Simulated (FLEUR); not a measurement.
# CrCuO2: parallel and opposed starts, part 2 of 5

Aim: find out whether CrCuO2 carries moments, and which collinear order costs least.

FLEUR MaX-R8.1; PBE with U = 3.5 eV on Cr d and U = 6 eV on Cu d; all-electron FLAPW, Dirac cores, scalar-relativistic bands.

So far, largest spin moment in the muffin-tin sphere (μB): step 2 (start 1: ferro ++) 2.93.

## (3) Start 2: antiferro q=(0,1/2,1/2) +-+-

An opposed order shows whether neighbours prefer unlike signs.

This order needs a doubled cell of 8 atoms. The mesh is halved along the doubled vector, so that both cells sample the same points. The k list default-1 (kpts.xml, not shown) is a Γ-centred 10×5×10 mesh. The seed on Cu dies away in this run, so the pattern is judged on the other seeded atoms.

Input file inp.xml:

```
<?xml version="1.0" encoding="UTF-8" standalone="no"?>
<fleurInput fleurInputVersion="0.39">
   <comment>
      CrCuO2
   </comment>
   <calculationSetup>
      <cutoffs Kmax="4.4" Gmax="13.2" GmaxXC="13.2" numbands="0"/>
      <scfLoop itmax="120" minDistance="0.0001" maxIterBroyd="15" imix="Anderson" alpha="0.05" precondParam="0.0" spinf="2.0" sdNocoIR="T"/>
      <coreElectrons ctail="T" frcor="F" kcrel="0" coretail_lmax="0"/>
      <xcFunctional name="pbe" relativisticCorrections="F"/>
      <magnetism jspins="2"/>
      <soc l_soc="F" theta="0.0" phi="0.0" spav="F"/>
      <expertModes spex="0" secvar="F"/>
      <geometryOptimization l_f="F" forcealpha="1.0" forcemix="BFGS" epsdisp="0.00001" epsforce="0.00001"/>
      <ldaU l_linMix="F" mixParam="0.05" spinf="1.0"/>
   </calculationSetup>
   <cell>
      <bzIntegration valenceElectrons="74.0" mode="hist" fermiSmearingEnergy="0.00183747">
         <kPointListSelection listName="default-1"/>
         <xi:include xmlns:xi="http://www.w3.org/2001/XInclude" href="kpts.xml"> </xi:include>
      </bzIntegration>
      <xi:include xmlns:xi="http://www.w3.org/2001/XInclude" href="sym.xml"> </xi:include>
      <bulkLattice scale="1.0">
         <bravaisMatrix>
            <row-1>    2.8094558294428196     1.6220400793972072    10.7714389102200006</row-1>
            <row-2>   -5.6189116588856391     3.2440801587944144    21.5428778204400011</row-2>
            <row-3>   -2.8094558294428196    -1.6220400793972072    21.5428778204400011</row-3>
         </bravaisMatrix>
      </bulkLattice>
   </cell>
   <atomSpecies>
      <species name="Chromium (3.000" element="Cr" atomicNumber="24">
         <mtSphere radius="2.44" gridPoints="807" logIncrement="0.015"/>
         <atomicCutoffs lmax="10" lnonsphr="8"/>
         <electronConfig flipSpins="F">
            <coreConfig>(1s1/2) (2s1/2) (2p1/2) (2p3/2)</coreConfig>
            <valenceConfig>(3s1/2) (3p1/2) (3p3/2) (4s1/2) (3d3/2) (3d5/2)</valenceConfig>
            <stateOccupation state="(4s1/2)" spinUp="0.5" spinDown="0.5"/>
            <stateOccupation state="(3d3/2)" spinUp="1.0" spinDown="1.0"/>
            <stateOccupation state="(3d5/2)" spinUp="3.0" spinDown="0.0"/>
         </electronConfig>
         <energyParameters s="4" p="4" d="3" f="4"/>
         <ldaU l="2" U="3.5" J="0.0" l_amf="F"/>
         <lo type="SCLO" l="0" n="3" eDeriv="0"/>
         <lo type="SCLO" l="1" n="3" eDeriv="0"/>
      </species>
      <species name="Chromium (-3.000" element="Cr" atomicNumber="24">
         <mtSphere radius="2.44" gridPoints="807" logIncrement="0.015"/>
         <atomicCutoffs lmax="10" lnonsphr="8"/>
         <electronConfig flipSpins="F">
            <coreConfig>(1s1/2) (2s1/2) (2p1/2) (2p3/2)</coreConfig>
            <valenceConfig>(3s1/2) (3p1/2) (3p3/2) (4s1/2) (3d3/2) (3d5/2)</valenceConfig>
            <stateOccupation state="(4s1/2)" spinUp="0.5" spinDown="0.5"/>
            <stateOccupation state="(3d3/2)" spinUp="1.0" spinDown="1.0"/>
            <stateOccupation state="(3d5/2)" spinUp="0.0" spinDown="3.0"/>
         </electronConfig>
         <energyParameters s="4" p="4" d="3" f="4"/>
         <ldaU l="2" U="3.5" J="0.0" l_amf="F"/>
         <lo type="SCLO" l="0" n="3" eDeriv="0"/>
         <lo type="SCLO" l="1" n="3" eDeriv="0"/>
      </species>
      <species name="Copper (Cu1.001" element="Cu" atomicNumber="29">
         <mtSphere radius="2.17" gridPoints="717" logIncrement="0.017"/>
         <atomicCutoffs lmax="8" lnonsphr="6"/>
         <electronConfig flipSpins="F">
            <coreConfig>(1s1/2) (2s1/2) (2p1/2) (2p3/2) (3s1/2) (3p1/2) (3p3/2)</coreConfig>
            <valenceConfig>(4s1/2) (3d3/2) (3d5/2)</valenceConfig>
            <stateOccupation state="(4s1/2)" spinUp="1.0" spinDown="0.0"/>
         </electronConfig>
         <energyParameters s="4" p="4" d="3" f="4"/>
         <ldaU l="2" U="6.0" J="0.0" l_amf="F"/>
      </species>
      <species name="Copper (Cu-1.001" element="Cu" atomicNumber="29">
         <mtSphere radius="2.17" gridPoints="717" logIncrement="0.017"/>
         <atomicCutoffs lmax="8" lnonsphr="6"/>
         <electronConfig flipSpins="F">
            <coreConfig>(1s1/2) (2s1/2) (2p1/2) (2p3/2) (3s1/2) (3p1/2) (3p3/2)</coreConfig>
            <valenceConfig>(4s1/2) (3d3/2) (3d5/2)</valenceConfig>
            <stateOccupation state="(4s1/2)" spinUp="0.0" spinDown="1.0"/>
         </electronConfig>
         <energyParameters s="4" p="4" d="3" f="4"/>
         <ldaU l="2" U="6.0" J="0.0" l_amf="F"/>
      </species>
      <species name="Oxygen (O)" element="O" atomicNumber="8">
         <mtSphere radius="1.23" gridPoints="407" logIncrement="0.026"/>
         <atomicCutoffs lmax="6" lnonsphr="4"/>
         <electronConfig flipSpins="F">
            <coreConfig>(1s1/2)</coreConfig>
            <valenceConfig>(2s1/2) (2p1/2) (2p3/2)</valenceConfig>
            <stateOccupation state="(2p1/2)" spinUp="0.666667" spinDown="0.666667"/>
            <stateOccupation state="(2p3/2)" spinUp="1.333333" spinDown="1.333333"/>
         </electronConfig>
         <energyParameters s="2" p="2" d="3" f="4"/>
      </species>
   </atomSpecies>
   <atomGroups>
      <atomGroup species="Chromium (3.000">
         <relPos label="                   1">1.000/2.000 .0000000000 1.000/2.000</relPos>
         <force calculate="T" relaxXYZ="TTT"/>
      </atomGroup>
      <atomGroup species="Chromium (-3.000">
         <relPos label="                   2">1.000/2.000 1.000/2.000 1.000/2.000</relPos>
         <force calculate="T" relaxXYZ="TTT"/>
      </atomGroup>
      <atomGroup species="Copper (Cu1.001">
         <relPos label="                   3">.0000000000 .0000000000 .0000000000</relPos>
         <force calculate="T" relaxXYZ="TTT"/>
      </atomGroup>
      <atomGroup species="Copper (Cu-1.001">
         <relPos label="                   4">.0000000000 1.000/2.000 .0000000000</relPos>
         <force calculate="T" relaxXYZ="TTT"/>
      </atomGroup>
      <atomGroup species="Oxygen (O)">
         <relPos label="                   5">.1079200000 .0000000000 .1079200000</relPos>
         <relPos label="                   7">-.1079200000 .0000000000 -.1079200000</relPos>
         <force calculate="T" relaxXYZ="TTT"/>
      </atomGroup>
      <atomGroup species="Oxygen (O)">
         <relPos label="                   6">.1079200000 1.000/2.000 .1079200000</relPos>
         <relPos label="                   8">-.1079200000 1.000/2.000 -.1079200000</relPos>
         <force calculate="T" relaxXYZ="TTT"/>
      </atomGroup>
   </atomGroups>
   <output dos="F" band="F" slice="F">
      <bandDOS minEnergy="-.5*Htr" maxEnergy="0.5*Htr" sigma="0.015" storeEVData="T"/>
      <plotting iplot="0" polar="F">
         <plot TwoD="T" vec1="  1.0  0.0  0.0" vec2="  0.0  1.0  0.0" vec3="  0.0  0.0  1.0" zero="  0.0  0.0  0.0" file="plot"/>
      </plotting>
      <moessbauerParams electricFieldGradient="F" isomerShift="F" coreHyperfine="F" valenceHyperfine="F"/>
   </output>
</fleurInput>
```

Input file crystal.txt:

```
CrCuO2
&input film=F cartesian=F /
1.48670000000  0.85834664520  5.70000000000
-2.97340000000  1.71669329040  11.40000000000
-1.48670000000  -0.85834664520  11.40000000000
1.8897261246
1.0 1.0 1.0

8
24 0.50000000000  0.00000000000  0.50000000000 : 3.000
24 0.50000000000  0.50000000000  0.50000000000 : -3.000
29 0.00000000000  0.00000000000  0.00000000000 : 1.001
29 0.00000000000  0.50000000000  0.00000000000 : -1.001
8 0.10792000000  0.00000000000  0.10792000000
8 0.10792000000  0.50000000000  0.10792000000
8 0.89208000000  0.00000000000  0.89208000000
8 0.89208000000  0.50000000000  0.89208000000

&kpt div1=10 div2=5 div3=10 gamma=T /
```

Run with:

```sh
$ OMP_NUM_THREADS=1 inpgen -f crystal.txt > inpgen.log  # inp.xml is then edited as shown
$ OMP_NUM_THREADS=1 mpirun -n 4 fleur_MPI > fleur.log
```

Output:

```text
[banner, memory and clock lines left out]
Welcome to FLEUR        (www.flapw.de)
      MaX-Release 8.1          (www.max-centre.eu)

 ========== k-point set info ==========
 Selected k-point list: default-1
 k-point list type: mesh
 10 x 5 x 10
 Number of k points: 252

 ------------Calculation Setup---------------------------
 Number of PE/node        :            4
 Number of OMP-threads    :            1
 k-points in parallel     :            4
 pe's per k-point         :            1
 No of k-point loops      :           63
 Eigenvalue solver        :       lapack
 Number of basis functions:          912
 Approximate size of matrices (H+S) per k-point:         0.012 GB
 no density matrix found ... skipping LDA+U
 Reset of history
 Iteration:     1   Distance:      43.37430675 me/bohr^3
 Iteration:     2   Distance:      33.45137893 me/bohr^3
 Iteration:     3   Distance:      29.00685736 me/bohr^3
 Iteration:     4   Distance:      16.02633108 me/bohr^3
 Iteration:     5   Distance:      18.77619026 me/bohr^3
 Iteration:     6   Distance:       4.50040548 me/bohr^3
 Iteration:     7   Distance:       3.55759990 me/bohr^3
 Iteration:     8   Distance:       1.76384726 me/bohr^3
 Iteration:     9   Distance:       1.59482110 me/bohr^3
 Iteration:    10   Distance:       0.82242161 me/bohr^3
 Iteration:    11   Distance:       0.44820643 me/bohr^3
 Iteration:    12   Distance:       0.43639842 me/bohr^3
 Iteration:    13   Distance:       0.28928609 me/bohr^3
 Iteration:    14   Distance:       0.09157495 me/bohr^3
 Iteration:    15   Distance:       0.06467936 me/bohr^3
 Iteration:    16   Distance:       0.01757222 me/bohr^3
 Iteration:    17   Distance:       0.01719371 me/bohr^3
 Iteration:    18   Distance:       0.01566944 me/bohr^3
 Iteration:    19   Distance:       0.01013037 me/bohr^3
 Iteration:    20   Distance:       0.00502548 me/bohr^3
 Iteration:    21   Distance:       0.00375913 me/bohr^3
 Iteration:    22   Distance:       0.00207886 me/bohr^3
 Iteration:    23   Distance:       0.00073635 me/bohr^3
 Iteration:    24   Distance:       0.00031803 me/bohr^3
 Iteration:    25   Distance:       0.00042692 me/bohr^3
 Iteration:    26   Distance:       0.00017118 me/bohr^3
 Iteration:    27   Distance:       0.00005523 me/bohr^3

 ********************************************************************
 Run finished successfully
 Stop message:
   all done
 ********************************************************************

--- out.xml (last complete iteration) ---
<iteration numberForCurrentRun="   27" overallNumber="   27">
         [... left out ...]
         <bandgap value="2.3483172599" units="eV"/>
         <sumValenceSingleParticleEnergies value="-21.5175410023" units="Htr"/>
         <FermiEnergy value="0.2534876289" units="Htr"/>
         <valenceDensity>
            <mtCharges spin="1">
               <mtCharge atomType="1" total="8.0242426" s="1.1745950" p="3.2597142" d="3.4658514" f="0.0861017"/>
               <mtCharge atomType="2" total="5.1384535" s="1.1569371" p="3.2386548" d="0.6137481" f="0.0876010"/>
               <mtCharge atomType="3" total="4.9454699" s="0.1678844" p="0.1170518" d="4.6352365" f="0.0175803"/>
               <mtCharge atomType="4" total="4.9378683" s="0.1732819" p="0.1177342" d="4.6213771" f="0.0177334"/>
               <mtCharge atomType="5" total="1.9160291" s="0.5917295" p="1.3221716" d="0.0018871" f="0.0002032"/>
               <mtCharge atomType="6" total="1.9094671" s="0.5908641" p="1.3160368" d="0.0022733" f="0.0002493"/>
            </mtCharges>
            <mtCharges spin="2">
               <mtCharge atomType="1" total="5.1384535" s="1.1569371" p="3.2386548" d="0.6137481" f="0.0876010"/>
               <mtCharge atomType="2" total="8.0242426" s="1.1745950" p="3.2597142" d="3.4658514" f="0.0861017"/>
               <mtCharge atomType="3" total="4.9378683" s="0.1732819" p="0.1177342" d="4.6213771" f="0.0177334"/>
               <mtCharge atomType="4" total="4.9454699" s="0.1678844" p="0.1170518" d="4.6352365" f="0.0175803"/>
               <mtCharge atomType="5" total="1.9094671" s="0.5908641" p="1.3160368" d="0.0022733" f="0.0002493"/>
               <mtCharge atomType="6" total="1.9160291" s="0.5917295" p="1.3221716" d="0.0018871" f="0.0002032"/>
            </mtCharges>
            <spinDependentCharge spin="1" total="37.0000000" interstitial="6.3029732" mtSpheres="30.6970268"/>
            <spinDependentCharge spin="2" total="37.0000000" interstitial="6.3029732" mtSpheres="30.6970268"/>
            <totalCharge value="74.0000000000"/>
         </valenceDensity>
         [... left out ...]
         <magneticMomentsInMTSpheres units="muBohr">
            <globalMagMoment atomType="1" vec="0.00000   0.00000   2.88579"/>
            <localMagMoment atomType="1" vec="0.00000   0.00000   2.88579"/>
            <globalMagMoment atomType="2" vec="0.00000   0.00000  -2.88579"/>
            <localMagMoment atomType="2" vec="0.00000   0.00000  -2.88579"/>
            <globalMagMoment atomType="3" vec="0.00000   0.00000   0.00761"/>
            <localMagMoment atomType="3" vec="0.00000   0.00000   0.00761"/>
            <globalMagMoment atomType="4" vec="0.00000   0.00000  -0.00761"/>
            <localMagMoment atomType="4" vec="0.00000   0.00000  -0.00761"/>
            <globalMagMoment atomType="5" vec="0.00000   0.00000   0.00656"/>
            <localMagMoment atomType="5" vec="0.00000   0.00000   0.00656"/>
            <globalMagMoment atomType="6" vec="0.00000   0.00000  -0.00656"/>
            <localMagMoment atomType="6" vec="0.00000   0.00000  -0.00656"/>
         </magneticMomentsInMTSpheres>
         [... left out ...]
         <totalEnergy value="    -5712.5591062968" units="Htr">
            <sumOfEigenvalues value="    -3265.0378451232">
               <coreElectrons value="-3243.5203041209"/>
               <valenceElectrons value="-21.5175410023"/>
            </sumOfEigenvalues>
            <densityCoulombPotentialIntegral value="-8710.1299650188"/>
            <densityEffectivePotentialIntegral value="-9056.7942024355"/>
            <chargeDenXCDenIntegral value="-267.2998422903"/>
            <FockExchangeEnergyValence value="0.0000000000"/>
            <FockExchangeEnergyCore value="0.0000000000"/>
         [... left out ...]
            <dftUCorrection value="-2.2792750234"/>
            <tkbTimesEntropy value="0.0000000000"/>
            <freeEnergy value="-5712.5591062968"/>
            <extrapolationTo0K value="-5712.5591062968"/>
         </totalEnergy>
         [... left out ...]
         <ldaUDensityMatrixConvergence>
            <distance spin="1" distance="0.000005"/>
            <distance spin="2" distance="0.000005"/>
         </ldaUDensityMatrixConvergence>
         <densityConvergence units="me/bohr^3">
            <chargeDensity spin="1" distance="0.0000352406"/>
            <chargeDensity spin="2" distance="0.0000352100"/>
            <overallChargeDensity distance="0.0000437395"/>
            <spinDensity distance="0.0000552281"/>
         </densityConvergence>
      </iteration>
```

Wall time 22 min (4 MPI ranks of Intel Xeon 6975P-C (Granite Rapids), shared host); peak memory 1.1 GiB; 86 min of CPU time.

Spin moment in the muffin-tin sphere by atom:

| atom | spin moment in the muffin-tin sphere (μB) |
| --- | --- |
| Cr1 | 2.89 |
| Cr2 | -2.89 |
| Cu3 | 0.01 |
| Cu4 | -0.01 |
| O5 | 0.01 |
| O6 | -0.01 |
| O7 | 0.01 |
| O8 | -0.01 |

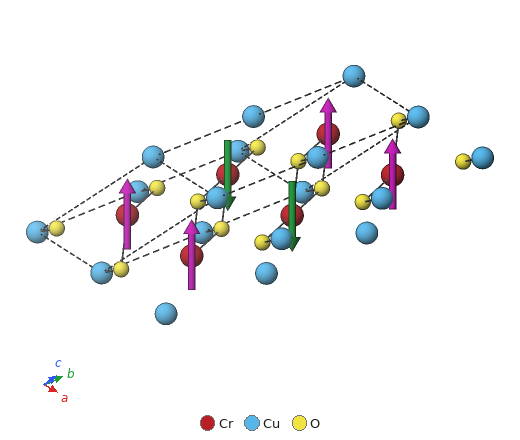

Spin moment in the muffin-tin sphere as arrows, the longest 2.89 μB. Up and down stand for the sign. Arrows give size and sign along the axis of quantisation, drawn up and down the page. The two directions have two colours. Bonds to atoms that aren't drawn are left out. 2×1×1 cells are drawn. Some periodic images of atoms are drawn too.

This step gave:

```yaml
free_energy: -155446.6523 eV
program_s_band_gap_on_this_mesh_in_a_metal_only_a_level_spacing: 2.348 eV
net_moment: 0 μB
final_state: antiferromagnetic
```

It lies 1.80 meV a seeded atom under the first start, and its largest moment is 2.89 μB against 2.93 μB.

(Part 2 of 5 ends here.)

[Logs and program files are shortened in this print: banners, set-up blocks, solver, clock and traceback lines can be left out without a mark of their own.]

[Logs are printed without paths, hosts, clocks, repeated set-up lines and the standing remarks that a program may print on its own settings, such as how far it seeks lower states.]

[Hosts, paths, dates, database ids (printed as entryN), source tags and the programs' standing remarks are cut or masked in the printed files.]

[Where a cell is said to come from a database of computed structures, the database is the Materials Project.]
